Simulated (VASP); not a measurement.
# Which axis? Three views of CrB₄

CrB₄ in the orthorhombic space group Immm, with a = 2.829 Å, b = 4.710 Å and c = 5.464 Å. This is the relaxed structure, by PBEsol in VASP.

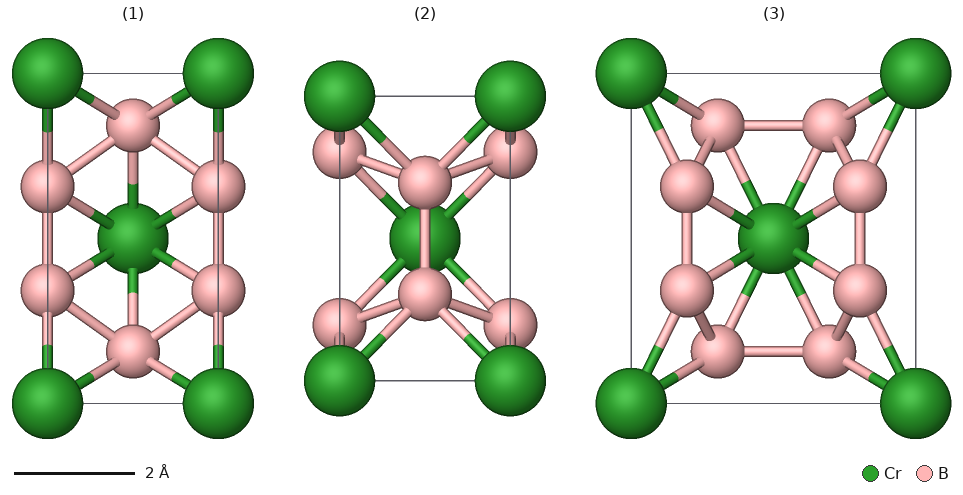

## Exercises

1. Panel (1) looks down which axis?
2. Panel (2) looks down which axis?
3. Panel (3) looks down which axis?

## Answers

1. Down b: its outline is spanned by a and c (2.83 by 5.46 Å), which the scale bar confirms.
2. Down c: its outline is spanned by a and b (2.83 by 4.71 Å), which the scale bar confirms.
3. Down a: its outline is spanned by b and c (4.71 by 5.46 Å), which the scale bar confirms.

Atoms that lie behind one another merge in such a view: the 21 balls drawn show at 13 places down a, 11 places down b and 11 places down c.

Measured cost: 3.4 min on 2 MPI ranks of Intel Xeon 6975P-C (Granite Rapids), shared host (VASP, cell relaxation, PBEsol, spin-polarised, CrB4, 5 atoms, k-mesh 9×9×9, cutoff 520 eV).
